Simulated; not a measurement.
# Single-point calculation, with input and output: C2H4F2O2 (charge −1)

- system: C2H4F2O2, charge −1, multiplicity 2
- method: UKS B2GP-PLYP/def2-mTZVPP

Some settings of this run were made unusual or wrong on purpose. The geometry comes from this level: PBE0-D4/def2-TZVP.

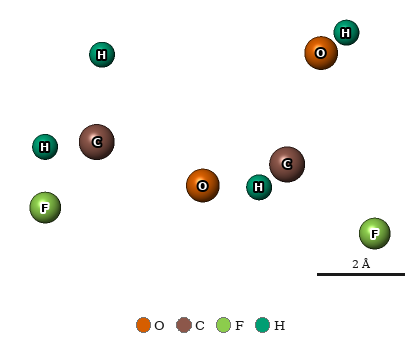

Fig. 1: The structure (ball-and-stick view, seen at a tilt). Sticks are drawn by distance; a stretched bond gets none, so the picture shows separate pieces.

Input file
```yaml
crystal:
  periodic: [false, false, false]
  atoms:
    - {symbol: O, position_ang: [-0.306377, -3.327480, -0.642063]}
    - {symbol: C, position_ang: [-0.734295, -1.427336, 1.233894]}
    - {symbol: F, position_ang: [-0.338154, -2.417020, 3.702175]}
    - {symbol: O, position_ang: [1.050843, 0.680065, 1.052088]}
    - {symbol: C, position_ang: [0.641900, 2.333696, -1.087868]}
    - {symbol: F, position_ang: [-1.522324, 3.937504, -0.655136]}
    - {symbol: H, position_ang: [1.507703, -3.922563, -0.481304]}
    - {symbol: H, position_ang: [-2.791795, -0.769808, 1.053303]}
    - {symbol: H, position_ang: [0.262728, 1.220906, -2.914578]}
    - {symbol: H, position_ang: [2.394264, 3.590248, -1.254560]}
basis:
  gaussian: {orbitals: def2-mTZVPP}
total_charge: -1
magnetization: {spin_polarized: true, initial_magnetization: 1}
hamiltonian: {xc: {name: B2GP-PLYP}, pseudopotentials: {relativity: none}}
```

Machine: 4 threads of Arm Neoverse V2, 23 GiB of memory available, shared host.

Command:
```bash
dft run in.yaml --threads 4 --pin off --events-out ev --progress --plain --max-ram 10444MiB
```

Log
```
Functional definition: B2GP-PLYP
  name "B2GP-PLYP"
  cite "Karton, Tarnopolsky, Lamère, Schatz & Martin, J. Phys. Chem. A 112, 12868 (2008) doi:10.1021/jp801805p"
  cite "Becke, Phys. Rev. A 38, 3098 (1988) doi:10.1103/PhysRevA.38.3098"
  cite "Lee, Yang & Parr, Phys. Rev. B 37, 785 (1988) doi:10.1103/PhysRevB.37.785"
  parameter a = 0.65
  parameter c = 0.36
  exchange = (1 - a)*b88_x + a*exact_x
  correlation = (1 - c)*lyp_c + c*(mp2_os + mp2_ss)
1382 factors; integrals over basis functions are off by at most 8.5e-4 eV
mean field evaluation 1: about -11571.9894 eV, gradient 6.8e1 eV
mean field evaluation 2: about -11571.9961 eV, gradient 6.8e1 eV
mean field evaluation 4: about -11345.4563 eV, gradient 1.9e2 eV
mean field evaluation 8: about -11609.6493 eV, gradient 8.6e0 eV
mean field evaluation 16: about -11617.1244 eV, gradient 8.4e-2 eV
mean field evaluation 32: about -11593.3838 eV, gradient 5.3e1 eV
mean field evaluation 64: about -11617.0589 eV, gradient 2.4e-1 eV
mean field evaluation 96: about -11612.6351 eV, gradient 7.1e0 eV
mean field evaluation 128: about -11611.5251 eV, gradient 2.1e1 eV
mean field evaluation 160: about -11617.1710 eV, gradient 1.2e-1 eV
mean field evaluation 192: about -11617.1300 eV, gradient 2.9e-1 eV
mean field evaluation 224: about -11615.6802 eV, gradient 2.0e0 eV
mean field evaluation 256: about -11552.6832 eV, gradient 7.3e1 eV
mean field -11617.20933270 eV, -426.9245685493 hartree, gradient 5.1e-6 eV, S^2 5.946719; 10 other end points of the search recorded, 0 dependent functions left out
6 core orbitals not correlated: weight in the atoms' cores, before any rotation towards them, 1.000 or more for the frozen orbitals, at most 0.000 for the correlated occupied ones
reference -11617.20948801 eV, -426.9245742569 hartree; 20, 19 occupied and 128, 129 virtual orbitals, 1382 factors
second order -25.27527605 eV of doubles, -0.00000000 eV of singles
Total energy: -11626.30858739 eV, -427.2589599914 hartree
```

Outcome

- outcome: converged
- total energy: −11626.3086 eV
- mean-field energy: −11617.2095 eV
- ⟨S²⟩: 5.947
- SCF solution under orbital rotations: stable
- wall time: 68 s (CPU time 4.4 min)
- peak memory: 0.57 GiB

The input was spoiled on purpose: the coordinates are scaled as if typed in the wrong unit. The program still converged, but the numbers can't be taken as results for the intended system. ⟨S²⟩ is 5.95 against 0.75 for a pure state: the solution is spin-contaminated.
